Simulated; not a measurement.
# Preparing LaBr3 (P6_3/m) as a host crystal, part 2 of 3

Before any defect goes in: LaBr3 (P6_3/m) at rest, and how it screens a charge.

Plane-wave PAW DFPT, PBEsol; dielectric tensors, Born charges and zone-centre modes of the host (the session's first sound run).

So far. Step 2 (Dielectric tensors of the host): The principal values of the electronic dielectric tensor are 4.49, 4.49 and 4.95. The principal values of the static dielectric tensor are 8.78, 8.78 and 11.40.

### Step 3. Defect free supercell relaxed in its symmetry

This step: plane-wave PAW DFT, PBEsol; relaxation of the defect-free supercell in its symmetry.

System of this step: LaBr3 (P6_3/m). The structure is hexagonal, space group P6_3/m (No. 176). The conventional cell has a = 7.941 Å, b = 7.941 Å, c = 4.439 Å, α = 90.00°, β = 90.00°, γ = 120.00°. Nearest to La lie 9 Br at 3.06 to 3.14 Å. Nearest to Br lie 3 La at 3.06 to 3.14 Å. Br has 3 La at 3.06 to 3.14 Å nearest. Br has 3 La at 3.06 to 3.14 Å nearest. Farther neighbours and most contacts between anions are not listed.

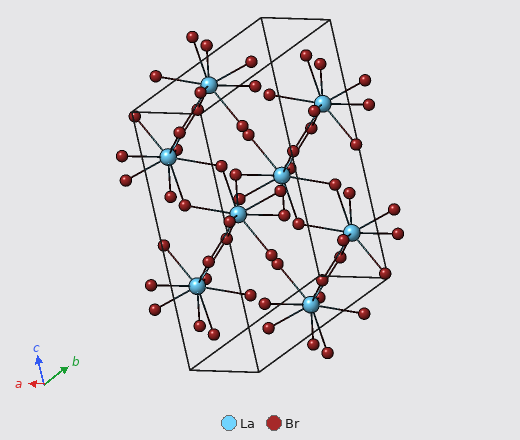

The cell of this step (lanthanum blue, bromine red). Some periodic images of atoms are drawn too.

The input, pristine.symmetric/input.yaml:

```yaml
crystal:
  lattice:
    - [-3.9704981651, 6.8771044963, 4.4392307723]
    - [7.9409962808, 2.85e-08, 4.4392307723]
    - [7.9409962315, 13.7542090495, 0.0]
  atoms:
    - { symbol: La, position: [0.2083333333, 0.5416666667, 0.0625] }
    - { symbol: La, position: [0.7083333333, 0.0416666667, 0.3125] }
    - { symbol: La, position: [0.2916666667, 0.9583333333, 0.1875] }
    - { symbol: La, position: [0.7916666667, 0.4583333333, 0.4375] }
    - { symbol: Br, position: [0.4180905037, 0.3319094963, 0.1409583066] }
    - { symbol: Br, position: [0.9180905037, 0.8319094963, 0.3909583066] }
    - { symbol: Br, position: [0.4750035584, 0.7749964416, 0.0694112756] }
    - { symbol: Br, position: [0.9750035584, 0.2749964416, 0.3194112756] }
    - { symbol: Br, position: [0.0819094963, 0.1680905037, 0.1090416934] }
    - { symbol: Br, position: [0.5819094963, 0.6680905037, 0.3590416934] }
    - { symbol: Br, position: [0.0249964416, 0.7250035584, 0.1805887244] }
    - { symbol: Br, position: [0.5249964416, 0.2250035584, 0.4305887244] }
    - { symbol: Br, position: [0.1819130547, 0.5680869453, 0.365952969] }
    - { symbol: Br, position: [0.6819130547, 0.0680869453, 0.115952969] }
    - { symbol: Br, position: [0.3180869453, 0.9319130547, 0.384047031] }
    - { symbol: Br, position: [0.8180869453, 0.4319130547, 0.134047031] }
    - { symbol: La, position: [0.2083333333, 0.5416666667, 0.5625] }
    - { symbol: La, position: [0.7083333333, 0.0416666667, 0.8125] }
    - { symbol: La, position: [0.2916666667, 0.9583333333, 0.6875] }
    - { symbol: La, position: [0.7916666667, 0.4583333333, 0.9375] }
    - { symbol: Br, position: [0.4180905037, 0.3319094963, 0.6409583066] }
    - { symbol: Br, position: [0.9180905037, 0.8319094963, 0.8909583066] }
    - { symbol: Br, position: [0.4750035584, 0.7749964416, 0.5694112756] }
    - { symbol: Br, position: [0.9750035584, 0.2749964416, 0.8194112756] }
    - { symbol: Br, position: [0.0819094963, 0.1680905037, 0.6090416934] }
    - { symbol: Br, position: [0.5819094963, 0.6680905037, 0.8590416934] }
    - { symbol: Br, position: [0.0249964416, 0.7250035584, 0.6805887244] }
    - { symbol: Br, position: [0.5249964416, 0.2250035584, 0.9305887244] }
    - { symbol: Br, position: [0.1819130547, 0.5680869453, 0.865952969] }
    - { symbol: Br, position: [0.6819130547, 0.0680869453, 0.615952969] }
    - { symbol: Br, position: [0.3180869453, 0.9319130547, 0.884047031] }
    - { symbol: Br, position: [0.8180869453, 0.4319130547, 0.634047031] }
basis:
  ecutwfc: 420
  xc_grid: 2
hamiltonian:
  xc: pbesol
kpoints:
  mp_grid: { grid: [1, 1, 1] }
scf:
  occupations: { method: fermi_dirac, width: 0.01 }
  max_iter: 100
  lower_state_search: "off"
output:
  forces: true
relax:
  f_tol: 0.015
  max_steps: 60
  escape_saddle: false
checkpoint:
  write: "../pristine.symmetric.run"
  compress: false
  write_wavefunctions: false
  write_every: 100000
```

Command:

```console
> dft run input.yaml --threads 8 --pin off --max-ram 17899MiB --backend cpu --events-out ev --progress --plain --runs-dir out
```

Numbers of over 12 decimals in the logs are rounded to 6 here.

Log:

```text
[...]
Crystal: 32 atoms, lattice volume = 969.724 Å³
Basis set: ecut = 420 eV, 18925 PW (Γ), exchange–correlation on 128×128×216 points (8 copies of the dense FFT grid, shifted against one another)
Bands: 160, of which v1, the nominal top of the filled ones, is band 128 counted from 1 (127 counted from 0)
Symmetry: 8 space group operations
[...]
k-points: 1
[...]
SCF iter   1: F=—  HF=-115030.045194 eV  |F-HF|=—  |Δ(HF+E_count)|=         —  Δρ=3.38e-3  dr2=1.06e-1  ethr=1.77e-3  ⟨swp⟩=8.0  Hψ=728  notcnv=0
[...]
SCF iter   6: F=-115030.078351 eV  HF=-115030.078351 eV  |F-HF|=3.99e-7  |Δ(HF+E_count)|=   5.48e-6  Δρ=6.49e-6  dr2=1.02e-6  ethr=1.94e-9  ⟨swp⟩=3.0  Hψ=600  notcnv=0
SCF 1 converged in 6 iterations: F = -115030.078351 eV  dr2 = 1.02e-6
[...]
relax step   1: F+E_penalty+E_count = -115030.07835102 eV  Δ(F+E_penalty+E_count) = +0.000e0 eV  max|allowed force component| = 2.736e-1 eV/Å  Δτ_max = 0.0000 Å  (6 SCF iters, dr2 threshold 5.63e-6 eV, accepted)
[... the SCF cycles and remarks between the steps are left out from here to the last step ...]
relax step   2: F+E_penalty+E_count = -115030.18083942 eV  Δ(F+E_penalty+E_count) = -1.025e-1 eV  max|allowed force component| = 4.205e-2 eV/Å  Δτ_max = 0.0853 Å  (5 SCF iters, dr2 threshold 4.68e-6 eV, accepted)
SCF iter   1: F=—  HF=-115030.187615 eV  |F-HF|=—  |Δ(HF+E_count)|=         —  Δρ=5.15e-4  dr2=4.77e-3  ethr=2.70e-5  ⟨swp⟩=5.0  Hψ=330  notcnv=0
[...]
SCF iter   6: F=-115030.186298 eV  HF=-115030.186298 eV  |F-HF|=2.49e-8  |Δ(HF+E_count)|=   1.61e-7  Δρ=9.64e-7  dr2=2.00e-8  ethr=3.91e-11  ⟨swp⟩=4.0  Hψ=513  notcnv=0
SCF 3 converged in 6 iterations: F = -115030.186298 eV  dr2 = 2.00e-8
relax step   3: F+E_penalty+E_count = -115030.18629755 eV  Δ(F+E_penalty+E_count) = -5.458e-3 eV  max|allowed force component| = 1.196e-2 eV/Å  Δτ_max = 0.0125 Å  (6 SCF iters, accepted)
SCF converged after 6 iterations
Free energy (F): -115030.186298 eV
[...]
Internal energy: -115030.186298 eV  (E = F + TS)
E sigma→0 (E₀):  -115030.186298 eV
Fermi energy:    6.332626 eV
[...]
--- Forces (eV/Å), atoms counted from 1 ---
  atom   1  La    -0.01015999    -0.01196064     0.00082411
  atom   2  La    -0.01015999    -0.01196064     0.00082411
  atom   3  La     0.01015999     0.01196064    -0.00082411
  atom   4  La     0.01015999     0.01196064    -0.00082411
  atom   5  Br    -0.00326516    -0.00128425     0.00318487
  atom   6  Br    -0.00326516    -0.00128425     0.00318487
  atom   7  Br     0.00320793     0.00576836    -0.00068033
  atom   8  Br     0.00320793     0.00576836    -0.00068033
  atom   9  Br     0.00326516     0.00128425    -0.00318487
  atom  10  Br     0.00326516     0.00128425    -0.00318487
  atom  11  Br    -0.00320793    -0.00576836     0.00068033
  atom  12  Br    -0.00320793    -0.00576836     0.00068033
  atom  13  Br     0.00337826    -0.00277220     0.00282673
  atom  14  Br     0.00337826    -0.00277220     0.00282673
  atom  15  Br    -0.00337826     0.00277220    -0.00282673
  atom  16  Br    -0.00337826     0.00277220    -0.00282673
  atom  17  La    -0.01015999    -0.01196064     0.00082411
  atom  18  La    -0.01015999    -0.01196064     0.00082411
  atom  19  La     0.01015999     0.01196064    -0.00082411
  atom  20  La     0.01015999     0.01196064    -0.00082411
  atom  21  Br    -0.00326516    -0.00128425     0.00318487
  atom  22  Br    -0.00326516    -0.00128425     0.00318487
  atom  23  Br     0.00320793     0.00576836    -0.00068033
  atom  24  Br     0.00320793     0.00576836    -0.00068033
  atom  25  Br     0.00326516     0.00128425    -0.00318487
  atom  26  Br     0.00326516     0.00128425    -0.00318487
  atom  27  Br    -0.00320793    -0.00576836     0.00068033
  atom  28  Br    -0.00320793    -0.00576836     0.00068033
  atom  29  Br     0.00337826    -0.00277220     0.00282673
  atom  30  Br     0.00337826    -0.00277220     0.00282673
  atom  31  Br    -0.00337826     0.00277220    -0.00282673
  atom  32  Br    -0.00337826     0.00277220    -0.00282673
  max |Σ_I F_I| component: 1.73e-18 eV/Å
--- Relaxed structure (3 steps of the walk, 3 accepted, 0 SCFs on fresh bases) ---
  F+E_penalty+E_count = -115030.18629755 eV   max|allowed force component| = 1.196e-2 eV/Å
  atoms:
    - { symbol: La, position: [0.216831, 0.551084, 0.057967] }
    - { symbol: La, position: [0.716831, 0.051084, 0.307967] }
    - { symbol: La, position: [0.283169, 0.948916, 0.192033] }
    - { symbol: La, position: [0.783169, 0.448916, 0.442033] }
    - { symbol: Br, position: [0.415474, 0.328227, 0.141597] }
    - { symbol: Br, position: [0.915474, 0.828227, 0.391597] }
    - { symbol: Br, position: [0.478922, 0.779794, 0.067544] }
    - { symbol: Br, position: [0.978922, 0.279794, 0.317544] }
    - { symbol: Br, position: [0.084526, 0.171773, 0.108403] }
    - { symbol: Br, position: [0.584526, 0.671773, 0.358403] }
    - { symbol: Br, position: [0.021078, 0.720206, 0.182456] }
    - { symbol: Br, position: [0.521078, 0.220206, 0.432456] }
    - { symbol: Br, position: [0.180170, 0.565081, 0.366914] }
    - { symbol: Br, position: [0.680170, 0.065081, 0.116914] }
    - { symbol: Br, position: [0.319830, 0.934919, 0.383086] }
    - { symbol: Br, position: [0.819830, 0.434919, 0.133086] }
    - { symbol: La, position: [0.216831, 0.551084, 0.557967] }
    - { symbol: La, position: [0.716831, 0.051084, 0.807967] }
    - { symbol: La, position: [0.283169, 0.948916, 0.692033] }
    - { symbol: La, position: [0.783169, 0.448916, 0.942033] }
    - { symbol: Br, position: [0.415474, 0.328227, 0.641597] }
    - { symbol: Br, position: [0.915474, 0.828227, 0.891597] }
    - { symbol: Br, position: [0.478922, 0.779794, 0.567544] }
    - { symbol: Br, position: [0.978922, 0.279794, 0.817544] }
    - { symbol: Br, position: [0.084526, 0.171773, 0.608403] }
    - { symbol: Br, position: [0.584526, 0.671773, 0.858403] }
    - { symbol: Br, position: [0.021078, 0.720206, 0.682456] }
    - { symbol: Br, position: [0.521078, 0.220206, 0.932456] }
    - { symbol: Br, position: [0.180170, 0.565081, 0.866914] }
    - { symbol: Br, position: [0.680170, 0.065081, 0.616914] }
    - { symbol: Br, position: [0.319830, 0.934919, 0.883086] }
    - { symbol: Br, position: [0.819830, 0.434919, 0.633086] }
```

Elapsed: 5.8 s, on 8 threads of Arm Neoverse V1, shared host; peak memory 0.94 GiB; 40 s of CPU time.

Step by step:

```
step  energy less that of the first step (eV)  largest force component (eV/Å)
   1                                   0.0000                          0.2736
   2                                  -0.1025                          0.0421
   3                                  -0.1079                          0.0120
```

The run keeps the 8 symmetry operations that it works with, so distortions that break them were not tested.

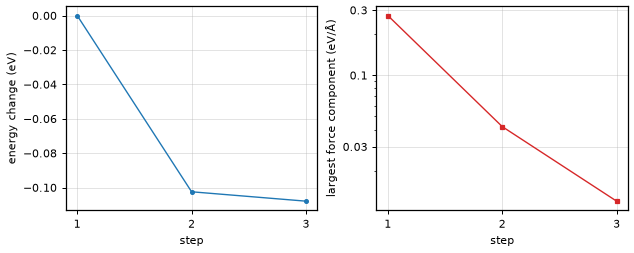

Energy and largest force along the relaxation.

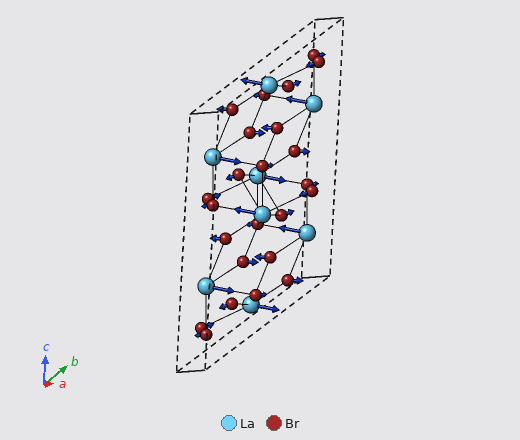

Displacements in the relaxation, exaggerated; the longest in the cell stands for 0.08 Å.

The atoms that moved most (Å):

```
atom      dx      dy      dz  length
La19  -0.005   0.004  -0.080   0.080
 La3  -0.005   0.004  -0.080   0.080
 La4  -0.005   0.004  -0.080   0.080
La18   0.005  -0.004   0.080   0.080
La20  -0.005   0.004  -0.080   0.080
 La1   0.005  -0.004   0.080   0.080
La17   0.005  -0.004   0.080   0.080
 La2   0.005  -0.004   0.080   0.080
```

Final coordinates:

```xyz
32
Lattice="-3.9705 6.8771 4.4392 7.9410 0.0000 4.4392 7.9410 13.7542 0.0000" Properties=species:S:1:pos:R:3 pbc="T T T"
La    3.9755    2.2885    3.4090
La    0.0050    9.1656    3.4090
La    7.9360    4.5886    5.4695
La    3.9655   11.4658    5.4695
Br    2.0812    4.8048    3.3015
Br    6.0517   11.6819    7.7407
Br    4.8271    4.2226    5.5877
Br    0.8567   11.0997    5.5877
Br    1.8893    2.0723    1.1378
Br    5.8598    8.9494    5.5770
Br    7.0843    2.6545    3.2907
Br    3.1138    9.5316    3.2907
Br    6.6856    6.2857    3.3083
Br   -1.2554    6.2857    3.3083
Br    9.1964    7.4686    5.5701
Br    1.2554    7.4686    5.5701
La    7.9460    9.1656    3.4090
La    3.9755   16.0427    3.4090
La   11.9065   11.4658    5.4695
La    7.9360   18.3429    5.4695
Br    6.0517   11.6819    3.3015
Br   10.0222   18.5590    7.7407
Br    8.7976   11.0997    5.5877
Br    4.8271   17.9768    5.5877
Br    5.8598    8.9494    1.1378
Br    9.8303   15.8265    5.5770
Br   11.0548    9.5316    3.2907
Br    7.0843   16.4087    3.2907
Br   10.6561   13.1628    3.3083
Br    2.7151   13.1628    3.3083
Br   13.1669   14.3457    5.5701
Br    5.2259   14.3457    5.5701
```

The relaxation ends 3.4 meV an atom lower, with a largest force component of 0.012 eV/Å.

[end of part 2 of 3]

[Logs are printed without paths, hosts, clocks, repeated set-up lines and the standing remarks that a program may print on its own settings, such as how far it seeks lower states.]

[Hosts, paths, dates, database ids (printed as entryN), source tags and the programs' standing remarks are cut or masked in the printed files.]

[Runs of the host that timed out are not shown.]

[For some hosts the program warned that the k-mesh of the response run may be too coarse for force constants and the static dielectric constant; such warnings are not always shown.]
